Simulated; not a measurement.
# Optical spectrum of KF (Carobbiite), level by level

How far do the settings move the optical read-outs of KF (Carobbiite)?

Program: an electronic-structure code. Level of theory: DFT, PBE, plane-wave PAW, default files, scalar-relativistic, independent-particle optical response without local fields. Results are calculated unless marked as measured.

### Step 1. Starting point

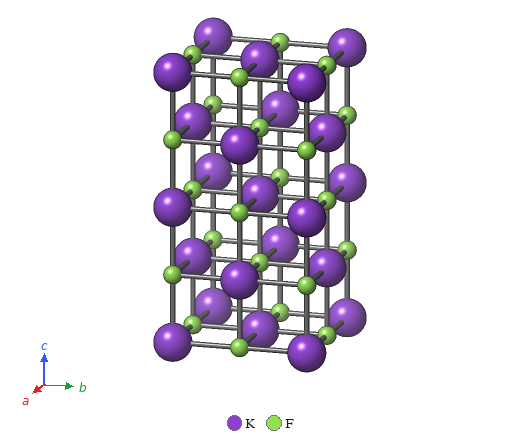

The cell as given, slightly off an axis (potassium purple, fluorine green). 1×1×2 cells are drawn. This picture shows the conventional cell, with its axes. Some periodic images of atoms are drawn too.

Coordinates:

```cif
data_structure
_symmetry_space_group_name_H-M 'P 1'
_symmetry_Int_Tables_number 1
_cell_length_a 3.7786
_cell_length_b 3.7786
_cell_length_c 3.7786
_cell_angle_alpha 60.000
_cell_angle_beta 60.000
_cell_angle_gamma 60.000
_cell_volume 38.15
loop_
_atom_site_label
_atom_site_type_symbol
_atom_site_fract_x
_atom_site_fract_y
_atom_site_fract_z
_atom_site_occupancy
K1 K 0.00000 0.00000 0.00000 1
F2 F 0.50000 0.50000 0.50000 1
```

### Step 2. Spectrum

The spectrum is a sum over vertical transitions between filled and empty bands at the fixed density, so many empty bands are needed.

input.yaml reads:

```yaml
crystal:
  lattice:
    - [0.0, 2.67185, 2.67185]
    - [2.67185, 0.0, 2.67185]
    - [2.67185, 2.67185, 0.0]
  atoms:
    - { symbol: K, position: [0.0, 0.0, 0.0] }
    - { symbol: F, position: [0.5, 0.5, 0.5] }
kpoints:
  mp_grid: { grid: [7, 7, 7] }
scf:
  occupations: { method: fixed }
hamiltonian:
  xc: pbe
  pseudopotentials: { kind: paw }
output:
  optics:
    e_range: [0, 22]
    de: 0.05
    sigma: 0.1
    nscf_kmesh: { grid: [12, 12, 12] }
    bands: { spectra_wanted_up_to: 22 }
```

Command:

```console
dft run input.yaml --threads 4 --pin off --max-ram 8192MiB --backend cpu --events-out ev --progress --plain --runs-dir out
```

Numbers of over 12 decimals in the logs are rounded to 6 here.

The program printed:

```text
[...]
Crystal: 2 atoms, lattice volume = 38.148 Å³
Basis set: ecut = 420 eV, 725 PW (Γ)
Bands: 12, of which v1, the nominal top of the filled ones, is band 8 counted from 1 (7 counted from 0)
[...]
Space group: Fm-3m (ITA 225), of the structure as read, at distance tolerance 3.4e-5 Å
k-points: 20 of 343
[...]
preconditioner: auto → none  [insulator: Δε(μ)=6.179 eV  Ē_g=17.603 eV  n_scr=14 (ndim 8)  ℏωp=22.5 eV  f_vac=0.122  ε∞_Penn≈2.6]
[...]
SCF 1 converged in 9 iterations: F = -2348.796072 eV  dr2 = 8.10e-12
[...]
SCF converged after 9 iterations
Free energy (F): -2348.796072 eV
[...]
Fermi energy:    1.461647 eV
[...]
(head of the table of spectra)
# eps_inf(xx yy zz) = 2.105126 2.105126 2.105126
# eps_inf_bands = all
# eps_inf_summed_bands(xx yy zz) = 2.058605 2.058605 2.058605
# eps_inf_completed(xx yy zz) = 2.105126 2.105126 2.105126
# k_sum = mesh_cells
# eps2_relative_error = 0.0016
# eps_inf_relative_error = 0.0045
# f_sum_n_eff(xx yy zz) = 9.301576 9.301576 9.301576 of n_electrons = 16.000000
# f_sum_n_eff_momentum_only(xx yy zz) = 9.354418 9.354418 9.354418
# n_bands = 27
# n_bands_set_by = photon_energy
# valid_up_to_ev = 31.577076
# evaluated_top_ev = 62.550000
# all_electron_strengths = true
# band_completion = completed
# lanczos_steps = 6
# wanted_up_to_ev = 22.000000
# change_inside_cells = 0.0001 (estimated)
```

Wall time 3.2 s (4 threads of Arm Neoverse V2, shared host); peak memory 0.62 GiB.

This step gave:

```
electronic dielectric constant ε∞, mean over x, y and z (by symmetry where fewer were run) : 2.105
absorption onset, first axis (α over 10⁴ cm⁻¹, or the direct gap if that lies higher)      : 6.181 eV
main peak of Im epsilon, first axis                                                        : 21.28 eV
least direct gap on the mesh                                                               : 6.181 eV
bands summed                                                                               : 27
spectra valid up to                                                                        : 31.58 eV
program's estimate of the k-sum error in Im epsilon                                        : 0.16 %
electrons in the f-sum                                                                     : 9.302
```

The Im ε, any direction has structure finer than the step of the table below, so its rows give means over 1 eV, whole bins alone (the curve runs from 0 to 22 eV). Peaks (eV: height): 10.4: 2.06, 11.8: 1.67, 13.6: 1.42, 15.1: 1.10, 18.8: 3.30, 21.3: 4.74.

Im ε, any direction against photon energy; means over each step:

```csv
photon energy (eV),"Im ε, any direction"
5,0
6,0.0623
7,0.405
8,0.603
9,1.14
10,1.66
11,0.844
12,1.16
13,1.03
14,0.740
15,0.529
16,0.671
17,0.417
18,1.19
19,2.63
20,1.18
21,2.65
```

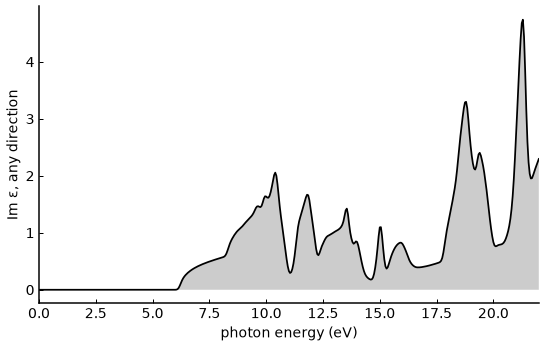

Im ε, any direction, plotted against photon energy.

### Step 3. Sum at the mesh points, 11×11×11

Without k·p interpolation the sum runs over the mesh points alone, as most programs do it; it is cheaper and noisier.

input.yaml: that of step 2 with these lines changed.

```diff
@@ -20,3 +20,4 @@
     sigma: 0.1
-    nscf_kmesh: { grid: [12, 12, 12] }
+    nscf_kmesh: { grid: [11, 11, 11] }
+    kdotp_interpolation: "off"
     bands: { spectra_wanted_up_to: 22 }
```

The program printed:

```text
[...]
Crystal: 2 atoms, lattice volume = 38.148 Å³
Basis set: ecut = 420 eV, 725 PW (Γ)
Bands: 12, of which v1, the nominal top of the filled ones, is band 8 counted from 1 (7 counted from 0)
[...]
k-points: 20 of 343
[...]
SCF 1 converged in 9 iterations: F = -2348.796072 eV  dr2 = 8.10e-12
[...]
SCF converged after 9 iterations
Free energy (F): -2348.796072 eV
[...]
Fermi energy:    1.461647 eV
[...]
(head of the table of spectra)
# eps_inf(xx yy zz) = 2.105209 2.105209 2.105209
# eps_inf_bands = all
# eps_inf_summed_bands(xx yy zz) = 2.058674 2.058674 2.058674
# eps_inf_completed(xx yy zz) = 2.105209 2.105209 2.105209
# k_sum = mesh_points (output.optics.kdotp_interpolation: off)
# eps_inf_relative_error = 0.0033
# f_sum_n_eff(xx yy zz) = 9.303025 9.303025 9.303025 of n_electrons = 16.000000
# f_sum_n_eff_momentum_only(xx yy zz) = 9.355463 9.355463 9.355463
# n_bands = 27
# n_bands_set_by = photon_energy
# valid_up_to_ev = 31.894368
# evaluated_top_ev = 61.900000
# all_electron_strengths = true
# band_completion = completed
# lanczos_steps = 6
# wanted_up_to_ev = 22.000000
```

Run time: 1.8 s. Hardware: 4 threads; peak memory 0.31 GiB; 5.5 s of CPU time.

This step gave:

- spectra valid up to: 31.89 eV
- electrons in the f-sum: 9.303

The sum runs over mesh points 0.19 Å⁻¹ apart with no interpolation, so peaks are partly noise of the mesh and static values carry its error.

The Im ε has structure finer than the step of the table below, so its rows give means over 2 eV, whole bins alone (the curve runs from 0 to 22 eV). Peaks (eV: height): base run 10.4: 2.06, 11.8: 1.67, 13.6: 1.42, 15.1: 1.10, 18.8: 3.30, 21.3: 4.74; sum at the mesh points, 11×11×11 10.0: 2.12, 10.4: 2.47, 11.8: 1.78, 13.4: 1.61, 18.8: 3.64, 21.3: 5.15, 21.9: 2.46.

The runs together. Table of Im ε by photon energy; means over each step:

| photon energy (eV) | base run | sum at the mesh points, 11×11×11 |
| --- | --- | --- |
| 4 | 0 | 0 |
| 6 | 0.120 | 0.118 |
| 8 | 0.673 | 0.680 |
| 10 | 1.39 | 1.39 |
| 12 | 0.985 | 0.998 |
| 14 | 0.757 | 0.746 |
| 16 | 0.593 | 0.588 |
| 18 | 1.45 | 1.47 |
| 20 | 1.52 | 1.51 |

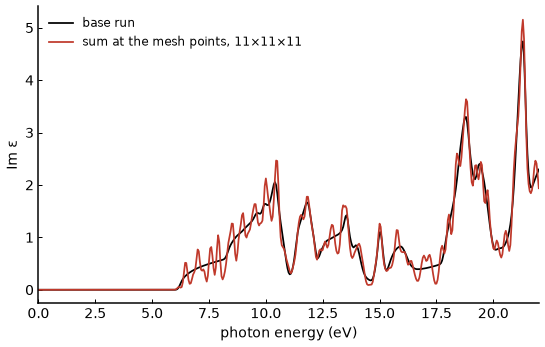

Im ε, plotted against photon energy.

ε∞ stays at 2.11 and the least direct gap stays at 6.18 eV, in 54 % of the base run's time.

### Step 4. Norm-conserving files

The geometry of step 2 again, with the potentials and the cutoff changed.

Another family of potentials for the same physics.

This step: DFT, PBE, plane waves, norm-conserving files, scalar-relativistic, independent-particle optical response without local fields.

input.yaml, the sections that differ from step 3:

```yaml
hamiltonian:
  xc: pbe
  pseudopotentials: { kind: nc }
output:
  optics:
    e_range: [0, 22]
    de: 0.05
    sigma: 0.1
    nscf_kmesh: { grid: [12, 12, 12] }
    bands: { spectra_wanted_up_to: 22 }
# crystal, kpoints, scf: as in step 3
```

The cutoff isn't typed and follows the default for these files.

The program printed:

```text
[...]
Crystal: 2 atoms, lattice volume = 38.148 Å³
Basis set: ecut = 1320 eV, 4111 PW (Γ)
Bands: 12, of which v1, the nominal top of the filled ones, is band 8 counted from 1 (7 counted from 0)
[...]
k-points: 20 of 343
[...]
SCF 1 converged in 9 iterations: F = -1455.329383 eV  dr2 = 8.62e-9
[...]
SCF converged after 9 iterations
Free energy (F): -1455.329383 eV
[...]
Fermi energy:    1.549216 eV
[...]
(head of the table of spectra)
# eps_inf(xx yy zz) = 2.112517 2.112517 2.112517
# eps_inf_bands = all
# eps_inf_summed_bands(xx yy zz) = 2.071034 2.071034 2.071034
# eps_inf_completed(xx yy zz) = 2.112517 2.112517 2.112517
# k_sum = mesh_cells
# eps2_relative_error = 0.0017
# eps_inf_relative_error = 0.0048
# f_sum_n_eff(xx yy zz) = 9.536156 9.536156 9.536156 of n_electrons = 16.000000
# f_sum_n_eff_momentum_only(xx yy zz) = 13.697477 13.697477 13.697477
# n_bands = 28
# n_bands_set_by = photon_energy
# valid_up_to_ev = 31.915600
# evaluated_top_ev = 64.800000
# band_completion = completed
# lanczos_steps = 10
# wanted_up_to_ev = 22.000000
# change_inside_cells = 0.0001 (estimated)
```

It took 9.7 s on 4 threads; peak memory 0.84 GiB.

Numbers from this step:

* electronic dielectric constant ε∞, mean over x, y and z (by symmetry where fewer were run): 2.113
* absorption onset, first axis (α over 10⁴ cm⁻¹, or the direct gap if that lies higher): 6.173 eV
* least direct gap on the mesh: 6.173 eV
* bands summed: 28
* spectra valid up to: 31.92 eV
* program's estimate of the k-sum error in Im epsilon: 0.17 %
* electrons in the f-sum: 9.536

The Im ε has structure finer than the step of the table below, so its rows give means over 2 eV, whole bins alone (the curve runs from 0 to 22 eV). Peaks (eV: height): base run 10.4: 2.06, 11.8: 1.67, 13.6: 1.42, 15.1: 1.10, 18.8: 3.30, 21.3: 4.74; norm-conserving files 10.4: 2.05, 11.8: 1.66, 13.6: 1.42, 15.0: 1.11, 18.8: 3.33, 21.3: 4.86.

The runs together. Table of Im ε by photon energy; means over each step:

```
photon energy (eV)  base run  norm-conserving files
                 4         0                      0
                 6     0.120                  0.121
                 8     0.673                  0.673
                10      1.39                   1.39
                12     0.985                  0.986
                14     0.757                  0.761
                16     0.593                  0.589
                18      1.45                   1.46
                20      1.52                   1.54
```

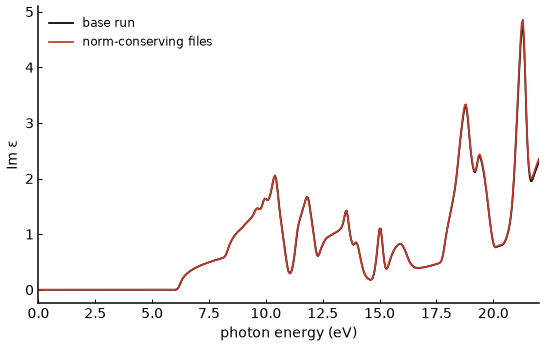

Im ε, plotted against photon energy.

ε∞ stays at 2.11, the least direct gap hardly moves (6.181 to 6.173 eV) and the onset hardly moves (6.181 to 6.173 eV), at 3.0 times the base run's time.

### Step 5. All-electron LAPW

The same functional with all electrons and no frozen core.

This step: DFT, PBE, all-electron LAPW, scalar-relativistic, independent-particle optical response without local fields.

input.yaml: that of step 4 with these lines changed.

```diff
@@ -14,3 +14,3 @@
   xc: pbe
-  pseudopotentials: { kind: nc }
+  pseudopotentials: { kind: all_electron, lapw: {} }
 output:
```

The program printed:

```text
[...]
Crystal: 2 atoms, lattice volume = 38.148 Å³
Basis set: ecut = 238.894040 eV, 331 PW (Γ), exchange–correlation at level 2
Bands: 16, of which v1, the nominal top of the filled ones, is band 12 counted from 1 (11 counted from 0)
[...]
k-points: 20 of 343
[...]
SCF 1 converged in 10 iterations: F = -19106.050002 eV  dr2 = 3.22e-14
[...]
SCF converged after 10 iterations
Free energy (F): -19106.050002 eV
[...]
Fermi energy:    1.814594 eV
[...]
(head of the table of spectra)
# eps_inf(xx yy zz) = 2.068379 2.068379 2.068379
# eps_inf_bands = summed_not_served
# eps_inf_summed_bands(xx yy zz) = 2.068379 2.068379 2.068379
# eps_inf_relative_error = 0.0021
# f_sum_n_eff(xx yy zz) = 10.904986 10.904986 10.904986 of n_electrons = 24.000000
# n_bands = 35
# n_bands_set_by = photon_energy
# valid_up_to_ev = 36.118852
# evaluated_top_ev = 386.150000
```

Run time: 4.4 s. Hardware: 4 threads; peak memory 0.32 GiB; 16 s of CPU time.

Read-outs, printed or worked out from the files:

* electronic dielectric constant ε∞, mean over x, y and z (by symmetry where fewer were run): 2.068
* least direct gap on the mesh: 6.177 eV
* bands summed: 35
* spectra valid up to: 36.12 eV
* electrons in the f-sum: 10.90

The sum runs over mesh points 0.17 Å⁻¹ apart with no interpolation, so peaks are partly noise of the mesh and static values carry its error.

The Im ε has structure finer than the step of the table below, so its rows give means over 1 eV, whole bins alone (the curve runs from 0 to 22 eV). Peaks (eV: height): base run 10.4: 2.06, 11.8: 1.67, 13.6: 1.42, 15.1: 1.10, 18.8: 3.30, 21.3: 4.74; all-electron LAPW 9.9: 2.04, 10.3: 2.66, 11.8: 1.80, 13.2: 1.42, 15.0: 1.08, 18.8: 3.65, 21.3: 4.47.

The runs together. Table of Im ε by photon energy; means over each step:

```csv
photon energy (eV),base run,all-electron LAPW
5,0,0
6,0.0623,0.0765
7,0.405,0.394
8,0.603,0.597
9,1.14,1.16
10,1.66,1.67
11,0.844,0.830
12,1.16,1.15
13,1.03,1.04
14,0.740,0.728
15,0.529,0.555
16,0.671,0.661
17,0.417,0.410
18,1.19,1.19
19,2.63,2.63
20,1.18,1.19
21,2.65,2.64
```

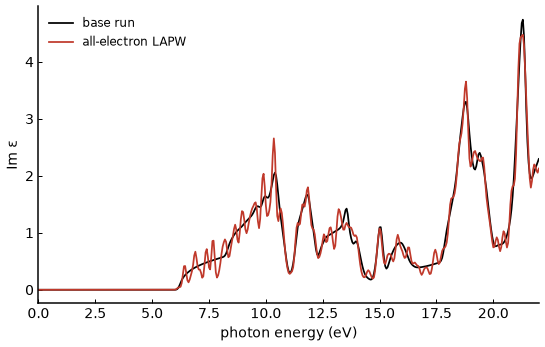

Im ε, plotted against photon energy.

ε∞ goes from 2.11 to 2.07 and the least direct gap stays at 6.18 eV, at 1.3 times the base run's time. This run lacks the estimate for the higher bands; the summed bands alone gave 2.06 in the other. Part of this change is the error of a sum at mesh points without interpolation, not the method.

### Step 6. Cost and result

Times are for 4 threads of Arm Neoverse V2, shared host. Results by setting:

```csv
no.,run,"electronic dielectric constant ε∞, mean over x, y and z (by symmetry where fewer were run)",least direct gap on the mesh (eV),time,memory (GiB)
1,spectrum,2.105,6.181,3.2 s,0.62
2,"sum at the mesh points, 11×11×11 (k not converged)",2.105,6.181,1.8 s,0.31
3,norm-conserving files,2.113,6.173,9.7 s,0.84
4,all-electron LAPW (k not converged),2.068,6.177,4.4 s,0.32
```

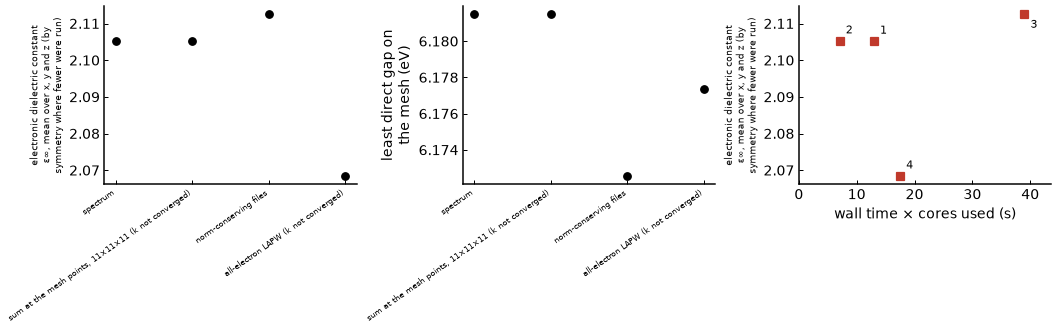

The series as plots; the last panel sets the first result against cost, with the runs numbered as in the table.

### Step 7. Outcome

```json
{"electronic dielectric constant ε∞, mean over x, y and z (by symmetry where fewer were run) (independent particles)": "2.11", "absorption onset, first axis (α over 10⁴ cm⁻¹, or the direct gap if that lies higher)": "6.18 eV", "main peak of Im epsilon, first axis": "21.3 eV"}
```

ε∞ changes by under 1 % in “all-electron LAPW, against the summed bands alone”, “norm-conserving files” and “sum at the mesh points, 11×11×11”. Absorption passes 10⁴ cm⁻¹ from the direct gap on, 6.18 eV, in the ultraviolet, so the visible is passed. Across the runs of step 6 the electronic dielectric constant ε∞, mean over x, y and z (by symmetry where fewer were run) runs from 2.07 (all-electron LAPW (k not converged)) to 2.11 (norm-conserving files), while the wall time spans a factor of 5.5. Excitons and phonon-assisted transitions are missing, and so are local fields; PBE gaps are as a rule too small, which pulls the onset down and ε∞ up. In the base run ε includes the program's bounded estimate of what the bands above those summed add.

[Logs are printed without paths, hosts, clocks, repeated set-up lines and the standing remarks that a program may print on its own settings, such as how far it seeks lower states.]

[Hosts, paths, dates, database ids (printed as entryN), source tags and the programs' standing remarks are cut or masked in the printed files.]
